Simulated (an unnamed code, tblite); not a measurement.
# The cluster CrF₃: rung by rung

How do method and basis change the picture of the cluster CrF₃ (doublet)?

The runs use the unnamed code, Gaussian basis; as each input shows.

Levels to be run: GFN1-xTB, GFN2-xTB, PBE-D4/def2-TZVP, r2SCAN-D4/def2-TZVP, r2SCANh-D4/def2-TZVP, ωB97M-V/def2-TZVP, r2SCAN0-D4/def2-TZVP, HF/def2-TZVP, B2PLYP/def2-TZVP, PBE-D4/def2-SVP, PBE0-D4/def2-SVP, HF/STO-3G, HF/6-31G, B3LYP-D4/6-31G, PBE0-D4/def2-TZVPD, PBE-D4/def2-TZVPD, r2SCAN-D4/def2-TZVPD, CCSD(T)/def2-TZVP, RPA/def2-TZVP.

2 further runs of the same task are left out: 2 that didn't finish. Runs told in other sessions of the task aren't counted.

## (1) The geometry

The geometry is that of the doublet, from an earlier relaxation (PBE-D4/def2-TZVP). At that level it is the lowest of the isomers that a small search found.

4 atoms, charge 0, spin multiplicity 2.

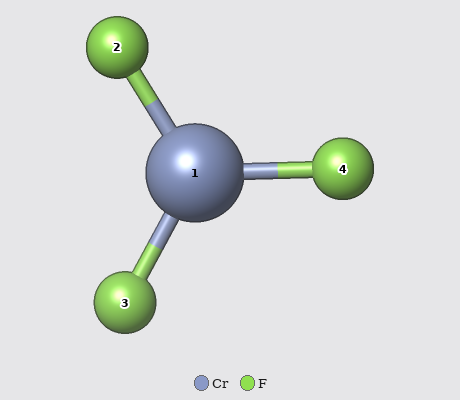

The geometry (chromium light blue, fluorine green); atoms are numbered from 1 in the order of the file.

As a file:

| atom | x (Å) | y (Å) | z (Å) |
| --- | --- | --- | --- |
| Cr1 | -0.0001 | -0.0001 | 0.0001 |
| F2 | -0.7707 | 1.5490 | -0.0191 |
| F3 | 0.9571 | -0.4734 | 1.3614 |
| F4 | -0.1863 | -1.0755 | -1.3424 |

No spin-orbit coupling is included.

PBE0-D4/def2-TZVP was run before; its log isn't repeated, and its numbers join the tables.

## (2) GFN1-xTB

Tight binding, by tblite at 300 K electronic temperature and without a spin-polarisation term:

```python
tblite.interface.Calculator('GFN1-xTB', numbers, positions, charge=0, uhf=1).singlepoint()
```

Energy -469.9656 eV.

## (3) GFN2-xTB

Tight binding, by tblite at 300 K electronic temperature and without a spin-polarisation term:

```python
tblite.interface.Calculator('GFN2-xTB', numbers, positions, charge=0, uhf=1).singlepoint()
```

Energy -445.5013 eV.

## (4) PBE-D4/def2-TZVP

start.molden holds the orbitals of an earlier run on this state, given as this run's starting guess.

Contents of in.yaml:

```yaml
crystal:
  periodic: [false, false, false]
  atoms:
    - {symbol: Cr, position_ang: [-0.000124, -0.000058, 0.000075]}
    - {symbol: F, position_ang: [-0.770658, 1.548951, -0.019060]}
    - {symbol: F, position_ang: [0.957104, -0.473364, 1.361404]}
    - {symbol: F, position_ang: [-0.186312, -1.075529, -1.342409]}
basis:
  gaussian: {orbitals: def2-TZVP, initial_orbitals: start.molden}
magnetization: {spin_polarized: true, initial_magnetization: 1}
hamiltonian: {xc: pbe, dispersion: d4}
scf: {omitted_lower_state_checks: [starts]}
output: {orbitals: {seedname: orbitals}}
```

Launch:

```bash
dft run in.yaml --threads 4 --pin off --events-out ev --progress --plain --max-ram 3916MiB
```

The program printed:

```text
Functional definition: PBE
  name "PBE"
  cite "Perdew, Burke & Ernzerhof, Phys. Rev. Lett. 77, 3865 (1996) doi:10.1103/PhysRevLett.77.3865"
  parent pbe
  parameter kappa = 0.804
  parameter beta = 0.06672455060314922
  exchange = pbe_x(kappa = kappa, mu = beta*pi^2/3)
  correlation = pbe_c(beta = beta)
these checks for a lower state are left out or cut short: starts
897 factors; their error is unknown
mean field evaluation 1: about -36565.0775 eV, gradient 8.5e0 eV
mean field evaluation 2: about -36565.3623 eV, gradient 4.6e-1 eV
mean field evaluation 4: about -36565.3538 eV, gradient 1.1e-1 eV
mean field evaluation 8: about -36565.3539 eV, gradient 1.9e-5 eV
mean field evaluation 16: about -36565.3539 eV, gradient 5.0e-6 eV
mean field -36565.35386953 eV, -1343.7519698182 hartree, gradient 5.0e-6 eV, S^2 1.752962; 0 other end points of the search recorded, 0 dependent functions left out
reference -36565.35392642 eV, -1343.7519719087 hartree; 26, 25 occupied and 112, 113 virtual orbitals, 897 factors
Total energy: -36565.41254659 eV, -1343.7541261605 hartree
Checks for a lower state left out: starts
```

It took 3.4 s on 4 threads of Arm Neoverse V2, shared host.

Report: HOMO -6.14 eV, LUMO -4.98 eV (over both spins); ⟨S²⟩ 1.753 (pure: 0.75). Doubts: spin contamination.

## (5) r2SCAN-D4/def2-TZVP

in.yaml, as its differences from that of step 4:

```diff
@@ -10,3 +10,3 @@
 magnetization: {spin_polarized: true, initial_magnetization: 1}
-hamiltonian: {xc: pbe, dispersion: d4}
+hamiltonian: {xc: r2scan, dispersion: d4}
 scf: {omitted_lower_state_checks: [starts]}
```

The command is unchanged.

The program printed:

```text
Functional definition: r2SCAN
  name "r2SCAN"
  cite "Furness, Kaplan, Ning, Perdew & Sun, J. Phys. Chem. Lett. 11, 8208 (2020) doi:10.1021/acs.jpclett.0c02405"
  cite "Furness, Kaplan, Ning, Perdew & Sun, J. Phys. Chem. Lett. 11, 9248 (2020) doi:10.1021/acs.jpclett.0c03077"
  parent r2scan
  parameter k0 = 0.174
  parameter k1 = 0.065
  parameter a1 = 4.9479
  exchange = r2scan_x(k0 = k0, k1 = k1, a1 = a1)
  correlation = r2scan_c
these checks for a lower state are left out or cut short: starts
897 factors; their error is unknown
mean field evaluation 1: about -36575.1545 eV, gradient 4.5e0 eV
mean field evaluation 2: about -36575.2505 eV, gradient 1.8e-1 eV
mean field evaluation 4: about -36575.2388 eV, gradient 1.0e-3 eV
mean field evaluation 8: about -36575.2388 eV, gradient 2.2e-5 eV
mean field -36575.23882017 eV, -1344.1152350538 hartree, gradient 3.7e-6 eV, S^2 1.754381; 0 other end points of the search recorded, 0 dependent functions left out
reference -36575.23884160 eV, -1344.1152358416 hartree; 26, 25 occupied and 112, 113 virtual orbitals, 897 factors
Total energy: -36575.25201818 eV, -1344.1157200718 hartree
Checks for a lower state left out: starts
```

It took 8 s on 4 threads of Arm Neoverse V2, shared host.

Report: HOMO -6.80 eV, LUMO -4.50 eV (over both spins); ⟨S²⟩ 1.754 (pure: 0.75). Doubts: spin contamination.

## (6) r2SCANh-D4/def2-TZVP

in.yaml, as its differences from that of step 5:

```diff
@@ -10,4 +10,4 @@
 magnetization: {spin_polarized: true, initial_magnetization: 1}
-hamiltonian: {xc: r2scan, dispersion: d4}
+hamiltonian: {xc: {name: r2SCANh}, dispersion: d4}
 scf: {omitted_lower_state_checks: [starts]}
-output: {orbitals: {seedname: orbitals}}
+output: {forces: true, orbitals: {seedname: orbitals}}
```

The command is unchanged.

The program printed, cut to the lines that bear on the results:

```text
Functional definition: r2SCANh
  name "r2SCANh"
  cite "Bursch, Neugebauer, Ehlert & Grimme, J. Chem. Phys. 156, 134105 (2022) doi:10.1063/5.0086040"
  cite "Furness, Kaplan, Ning, Perdew & Sun, J. Phys. Chem. Lett. 11, 8208 (2020) doi:10.1021/acs.jpclett.0c02405"
  cite "Furness, Kaplan, Ning, Perdew & Sun, J. Phys. Chem. Lett. 11, 9248 (2020) doi:10.1021/acs.jpclett.0c03077"
  parent r2scan
[...]
909 factors; their error is unknown
[...]
mean field -36574.16566059 eV, -1344.0757971667 hartree, gradient 7.0e-6 eV, S^2 1.754895; 0 other end points of the search recorded, 0 dependent functions left out
[...]
reference -36574.16567959 eV, -1344.0757978652 hartree; 26, 25 occupied and 112, 113 virtual orbitals, 909 factors
Total energy: -36574.17978068 eV, -1344.0763160704 hartree
Atom 0 at    -0.000124    -0.000058     0.000075 Å, force     0.000537     0.000148    -0.000456 eV/Å
Atom 1 at    -0.770658     1.548951    -0.019060 Å, force     0.204387    -0.411270     0.005122 eV/Å
Atom 2 at     0.957104    -0.473364     1.361404 Å, force    -0.254236     0.125540    -0.361313 eV/Å
Atom 3 at    -0.186312    -1.075529    -1.342409 Å, force     0.049312     0.285582     0.356647 eV/Å
Dipole moment:    -0.000181    -0.000074     0.000119 e Å
Checks for a lower state left out: starts
```

Run time: 10 s. Hardware: 4 threads of Arm Neoverse V2, shared host; peak memory 0.55 GiB.

From the report: HOMO -7.72 eV, LUMO -4.06 eV (over both spins); ⟨S²⟩ 1.755 (pure: 0.75). Doubts: spin contamination.

## (7) ωB97M-V/def2-TZVP

in.yaml, as its differences from that of step 6:

```diff
@@ -10,4 +10,4 @@
 magnetization: {spin_polarized: true, initial_magnetization: 1}
-hamiltonian: {xc: {name: r2SCANh}, dispersion: d4}
+hamiltonian: {xc: {name: wB97M-V}}
 scf: {omitted_lower_state_checks: [starts]}
-output: {forces: true, orbitals: {seedname: orbitals}}
+output: {orbitals: {seedname: orbitals}}
```

Same command.

The program printed, cut to the lines that bear on the results:

```text
Functional definition: wB97M-V
  name "wB97M-V"
  cite "Mardirossian & Head-Gordon, J. Chem. Phys. 144, 214110 (2016) doi:10.1063/1.4952647"
  cite "Becke, J. Chem. Phys. 107, 8554 (1997) doi:10.1063/1.475007"
  cite "Vydrov & Van Voorhis, J. Chem. Phys. 133, 244103 (2010) doi:10.1063/1.3521275"
  # Of w^i u^j: cxij and so on, Table III.
[...]
  gx(w, u) = 1 - cx + cx01*u + cx10*w
  gss(w, u) = css00 + css04*u^4 + css10*w + css20*w^2 + css43*w^4*u^3
  gos(w, u) = cos00 + cos10*w + (cos20 + cos21*u)*w^2 + (cos60 + cos61*u)*w^6
[...]
      + integral(e_c_pw_mod_opposite_spin*gos(b97_w_opposite, b97_u_opposite)) + vv10(b, c)
[...]
927 factors; their error is unknown
175 factors; integrals over basis functions are off by at most 4.3e-5 eV
[...]
mean field -36574.53276629 eV, -1344.0892880526 hartree, gradient 8.2e-6 eV, S^2 1.753683; 0 other end points of the search recorded, 0 dependent functions left out
reference -36574.53283271 eV, -1344.0892904932 hartree; 26, 25 occupied and 112, 113 virtual orbitals, 927 factors
Total energy: -36574.53283271 eV, -1344.0892904932 hartree
Checks for a lower state left out: starts
```

Run time: 24 s. Hardware: 4 threads of Arm Neoverse V2, shared host; peak memory 0.69 GiB.

From the report: HOMO -11.08 eV, LUMO -1.77 eV (over both spins); ⟨S²⟩ 1.754 (pure: 0.75). Doubts: spin contamination.

## (8) r2SCAN0-D4/def2-TZVP

in.yaml, as its differences from that of step 7:

```diff
@@ -10,3 +10,3 @@
 magnetization: {spin_polarized: true, initial_magnetization: 1}
-hamiltonian: {xc: {name: wB97M-V}}
+hamiltonian: {xc: {name: r2SCAN0}, dispersion: d4}
 scf: {omitted_lower_state_checks: [starts]}
```

Launched as before.

The program printed, cut to the lines that bear on the results:

```text
Functional definition: r2SCAN0
  name "r2SCAN0"
  cite "Bursch, Neugebauer, Ehlert & Grimme, J. Chem. Phys. 156, 134105 (2022) doi:10.1063/5.0086040"
  cite "Furness, Kaplan, Ning, Perdew & Sun, J. Phys. Chem. Lett. 11, 8208 (2020) doi:10.1021/acs.jpclett.0c02405"
  cite "Furness, Kaplan, Ning, Perdew & Sun, J. Phys. Chem. Lett. 11, 9248 (2020) doi:10.1021/acs.jpclett.0c03077"
  parent r2scan
[...]
957 factors; their error is unknown
[...]
mean field -36572.66905266 eV, -1344.0207978400 hartree, gradient 1.2e-5 eV, S^2 1.755569; 0 other end points of the search recorded, 0 dependent functions left out
reference -36572.66906845 eV, -1344.0207984201 hartree; 26, 25 occupied and 112, 113 virtual orbitals, 957 factors
Total energy: -36572.68476336 eV, -1344.0213751973 hartree
Checks for a lower state left out: starts
```

It took 11 s on 4 threads of Arm Neoverse V2, shared host; peak memory 0.56 GiB.

HOMO -9.14 eV, LUMO -3.35 eV (over both spins); ⟨S²⟩ 1.756 (pure: 0.75). Doubts: spin contamination.

## (9) HF/def2-TZVP

in.yaml, as its differences from that of step 8:

```diff
@@ -10,3 +10,3 @@
 magnetization: {spin_polarized: true, initial_magnetization: 1}
-hamiltonian: {xc: {name: r2SCAN0}, dispersion: d4}
+hamiltonian: {xc: hf}
 scf: {omitted_lower_state_checks: [starts]}
```

Launched as before.

The program printed:

```text
Functional definition: HF
  name "HF"
  cite "Fock, Z. Phys. 61, 126 (1930) doi:10.1007/BF01340294"
  parent pbe
  exchange = exact_x
  correlation = 0
these checks for a lower state are left out or cut short: starts
1163 factors; their error is unknown
mean field evaluation 1: about -36510.3502 eV, gradient 2.4e1 eV
mean field evaluation 2: about -36512.2685 eV, gradient 2.7e0 eV
mean field evaluation 4: about -36512.3444 eV, gradient 5.3e-4 eV
mean field evaluation 8: about -36513.1190 eV, gradient 1.7e-5 eV
mean field -36513.11897639 eV, -1341.8323729014 hartree, gradient 6.8e-6 eV, S^2 1.758311; 0 other end points of the search recorded, 0 dependent functions left out
reference -36513.11897639 eV, -1341.8323729014 hartree; 26, 25 occupied and 112, 113 virtual orbitals, 1163 factors
Total energy: -36513.11897639 eV, -1341.8323729014 hartree
Checks for a lower state left out: starts
```

It took 2.8 s on 4 threads of Arm Neoverse V2, shared host.

From the report: HOMO -15.47 eV, LUMO 0.40 eV (over both spins); ⟨S²⟩ 1.758 (pure: 0.75). Doubts: spin contamination.

## (10) B2PLYP/def2-TZVP

in.yaml, as its differences from that of step 9:

```diff
@@ -10,4 +10,3 @@
 magnetization: {spin_polarized: true, initial_magnetization: 1}
-hamiltonian: {xc: hf}
+hamiltonian: {xc: {name: B2PLYP}}
 scf: {omitted_lower_state_checks: [starts]}
-output: {orbitals: {seedname: orbitals}}
```

Same command.

The program printed, cut to the lines that bear on the results:

```text
Functional definition: B2PLYP
  name "B2PLYP"
  cite "Grimme, J. Chem. Phys. 124, 034108 (2006) doi:10.1063/1.2148954"
  cite "Becke, Phys. Rev. A 38, 3098 (1988) doi:10.1103/PhysRevA.38.3098"
  cite "Lee, Yang & Parr, Phys. Rev. B 37, 785 (1988) doi:10.1103/PhysRevB.37.785"
[...]
1042 factors; integrals over basis functions are off by at most 7.3e-4 eV
[...]
mean field -36558.58618662 eV, -1343.5032620586 hartree, gradient 1.7e-6 eV, S^2 1.755977; 0 other end points of the search recorded, 0 dependent functions left out
8 core orbitals not correlated: weight in the atoms' cores, before any rotation towards them, 1.000 or more for the frozen orbitals, at most 0.000 for the correlated occupied ones
reference -36558.58633563 eV, -1343.5032675347 hartree; 18, 17 occupied and 112, 113 virtual orbitals, 1042 factors
second order -38.55523174 eV of doubles, -0.00000000 eV of singles
Total energy: -36568.99624820 eV, -1343.8858247656 hartree
Checks for a lower state left out: starts
```

Run time: 6.5 s. Hardware: 4 threads of Arm Neoverse V2, shared host.

From the report: ⟨S²⟩ 1.756 (pure: 0.75). Doubts: spin contamination.

## (11) PBE-D4/def2-SVP

in.yaml, as its differences from that of step 10:

```diff
@@ -8,5 +8,6 @@
 basis:
-  gaussian: {orbitals: def2-TZVP, initial_orbitals: start.molden}
+  gaussian: {orbitals: def2-SVP, initial_orbitals: start.molden}
 magnetization: {spin_polarized: true, initial_magnetization: 1}
-hamiltonian: {xc: {name: B2PLYP}}
+hamiltonian: {xc: pbe, dispersion: d4}
 scf: {omitted_lower_state_checks: [starts]}
+output: {orbitals: {seedname: orbitals}}
```

Same command.

The program printed:

```text
Functional definition: PBE
  name "PBE"
  cite "Perdew, Burke & Ernzerhof, Phys. Rev. Lett. 77, 3865 (1996) doi:10.1103/PhysRevLett.77.3865"
  parent pbe
  parameter kappa = 0.804
  parameter beta = 0.06672455060314922
  exchange = pbe_x(kappa = kappa, mu = beta*pi^2/3)
  correlation = pbe_c(beta = beta)
these checks for a lower state are left out or cut short: starts
841 factors; their error is unknown
mean field evaluation 1: about -36550.1706 eV, gradient 1.1e1 eV
mean field evaluation 2: about -36550.8956 eV, gradient 9.8e-1 eV
mean field evaluation 4: about -36550.8659 eV, gradient 7.6e-2 eV
mean field evaluation 8: about -36550.8660 eV, gradient 1.5e-5 eV
mean field evaluation 16: about -36550.8660 eV, gradient 8.2e-6 eV
mean field -36550.86596408 eV, -1343.2195491131 hartree, gradient 8.2e-6 eV, S^2 1.752963; 0 other end points of the search recorded, 0 dependent functions left out
reference -36550.86605259 eV, -1343.2195523659 hartree; 26, 25 occupied and 47, 48 virtual orbitals, 841 factors
Total energy: -36550.92467277 eV, -1343.2217066177 hartree
Checks for a lower state left out: starts
```

It took 2.1 s on 4 threads of Arm Neoverse V2, shared host.

From the report: HOMO -5.87 eV, LUMO -4.71 eV (over both spins); ⟨S²⟩ 1.753 (pure: 0.75). Doubts: spin contamination.

## (12) PBE0-D4/def2-SVP

in.yaml, as its differences from that of step 11:

```diff
@@ -10,3 +10,3 @@
 magnetization: {spin_polarized: true, initial_magnetization: 1}
-hamiltonian: {xc: pbe, dispersion: d4}
+hamiltonian: {xc: pbe0, dispersion: d4}
 scf: {omitted_lower_state_checks: [starts]}
```

Launched as before.

The program printed, cut to the lines that bear on the results:

```text
Functional definition: PBE0
  name "PBE0"
  cite "Adamo & Barone, J. Chem. Phys. 110, 6158 (1999) doi:10.1063/1.478522"
  cite "Perdew, Burke & Ernzerhof, Phys. Rev. Lett. 77, 3865 (1996) doi:10.1103/PhysRevLett.77.3865"
  parent pbe
[...]
733 factors; integrals over basis functions are off by at most 6.6e-4 eV
[...]
mean field -36550.50260577 eV, -1343.2061959415 hartree, gradient 5.7e-6 eV, S^2 1.754969; 0 other end points of the search recorded, 0 dependent functions left out
reference -36550.50267488 eV, -1343.2061984813 hartree; 26, 25 occupied and 47, 48 virtual orbitals, 733 factors
Total energy: -36550.55156730 eV, -1343.2079952448 hartree
Checks for a lower state left out: starts
```

Wall time 3 s (4 threads of Arm Neoverse V2, shared host).

Report: HOMO -8.56 eV, LUMO -3.47 eV (over both spins); ⟨S²⟩ 1.755 (pure: 0.75). Doubts: spin contamination.

## (13) HF/STO-3G

in.yaml, as its differences from that of step 12:

```diff
@@ -8,5 +8,5 @@
 basis:
-  gaussian: {orbitals: def2-SVP, initial_orbitals: start.molden}
+  gaussian: {orbitals: STO-3G}
 magnetization: {spin_polarized: true, initial_magnetization: 1}
-hamiltonian: {xc: pbe0, dispersion: d4}
+hamiltonian: {xc: hf}
 scf: {omitted_lower_state_checks: [starts]}
```

The command is unchanged.

The program printed:

```text
Functional definition: HF
  name "HF"
  cite "Fock, Z. Phys. 61, 126 (1930) doi:10.1007/BF01340294"
  parent pbe
  exchange = exact_x
  correlation = 0
these checks for a lower state are left out or cut short: starts
460 factors; integrals over basis functions are off by at most 7.1e-4 eV
mean field evaluation 1: about -36070.4763 eV, gradient 5.3e1 eV
mean field evaluation 2: about -36070.8188 eV, gradient 5.3e1 eV
mean field evaluation 4: about -36093.9446 eV, gradient 1.5e1 eV
mean field evaluation 8: about -36096.6727 eV, gradient 8.0e-1 eV
mean field evaluation 16: about -36097.1372 eV, gradient 3.0e0 eV
mean field evaluation 32: about -36097.5467 eV, gradient 5.8e-6 eV
mean field -36097.54668246 eV, -1326.5603727845 hartree, gradient 5.8e-6 eV, S^2 1.753664; 0 other end points of the search recorded, 0 dependent functions left out
reference -36097.54668246 eV, -1326.5603727845 hartree; 26, 25 occupied and 7, 8 virtual orbitals, 460 factors
Total energy: -36097.54668246 eV, -1326.5603727845 hartree
Checks for a lower state left out: starts
```

Run time: 0.25 s. Hardware: 4 threads of Arm Neoverse V2, shared host.

From the report: HOMO -8.60 eV, LUMO 7.12 eV (over both spins); ⟨S²⟩ 1.754 (pure: 0.75). Doubts: spin contamination.

## (14) HF/6-31G

in.yaml, as its differences from that of step 13:

```diff
@@ -8,3 +8,3 @@
 basis:
-  gaussian: {orbitals: STO-3G}
+  gaussian: {orbitals: 6-31G}
 magnetization: {spin_polarized: true, initial_magnetization: 1}
```

Same command.

The program printed:

```text
Functional definition: HF
  name "HF"
  cite "Fock, Z. Phys. 61, 126 (1930) doi:10.1007/BF01340294"
  parent pbe
  exchange = exact_x
  correlation = 0
these checks for a lower state are left out or cut short: starts
505 factors; integrals over basis functions are off by at most 3.0e-4 eV
mean field evaluation 1: about -36486.1771 eV, gradient 5.7e1 eV
mean field evaluation 2: about -36486.4359 eV, gradient 5.7e1 eV
mean field evaluation 4: about -36501.9464 eV, gradient 1.3e1 eV
mean field evaluation 8: about -36503.5341 eV, gradient 1.1e0 eV
mean field evaluation 16: about -36504.2980 eV, gradient 2.2e-1 eV
mean field evaluation 32: about -36505.0392 eV, gradient 1.0e-4 eV
mean field -36505.03915829 eV, -1341.5354450628 hartree, gradient 1.9e-6 eV, S^2 1.754433; 0 other end points of the search recorded, 0 dependent functions left out
reference -36505.03915829 eV, -1341.5354450628 hartree; 26, 25 occupied and 30, 31 virtual orbitals, 505 factors
Total energy: -36505.03915829 eV, -1341.5354450628 hartree
Checks for a lower state left out: starts
```

It took 0.55 s on 4 threads of Arm Neoverse V2, shared host.

From the report: HOMO -15.59 eV, LUMO 0.66 eV (over both spins); ⟨S²⟩ 1.754 (pure: 0.75). Doubts: spin contamination.

## (15) B3LYP-D4/6-31G

in.yaml, as its differences from that of step 14:

```diff
@@ -10,3 +10,3 @@
 magnetization: {spin_polarized: true, initial_magnetization: 1}
-hamiltonian: {xc: hf}
+hamiltonian: {xc: {name: B3LYP}, dispersion: d4}
 scf: {omitted_lower_state_checks: [starts]}
```

The command is unchanged.

The program printed, cut to the lines that bear on the results:

```text
Functional definition: B3LYP
  name "B3LYP"
  cite "Stephens, Devlin, Chabalowski & Frisch, J. Phys. Chem. 98, 11623 (1994) doi:10.1021/j100096a001"
  cite "Becke, Phys. Rev. A 38, 3098 (1988) doi:10.1103/PhysRevA.38.3098"
  cite "Lee, Yang & Parr, Phys. Rev. B 37, 785 (1988) doi:10.1103/PhysRevB.37.785"
  cite "Vosko, Wilk & Nusair, Can. J. Phys. 58, 1200 (1980) doi:10.1139/p80-159"
[...]
505 factors; integrals over basis functions are off by at most 3.0e-4 eV
[...]
mean field -36571.39568391 eV, -1343.9740024014 hartree, gradient 5.5e-6 eV, S^2 1.753021; 0 other end points of the search recorded, 0 dependent functions left out
reference -36571.39595672 eV, -1343.9740124271 hartree; 26, 25 occupied and 30, 31 virtual orbitals, 505 factors
Total energy: -36571.49162601 eV, -1343.9775282084 hartree
Checks for a lower state left out: starts
```

It took 2.2 s on 4 threads of Arm Neoverse V2, shared host.

HOMO -7.69 eV, LUMO -3.56 eV (over both spins); ⟨S²⟩ 1.753 (pure: 0.75). Doubts: spin contamination.

(Part 1 of 2 ends here.)
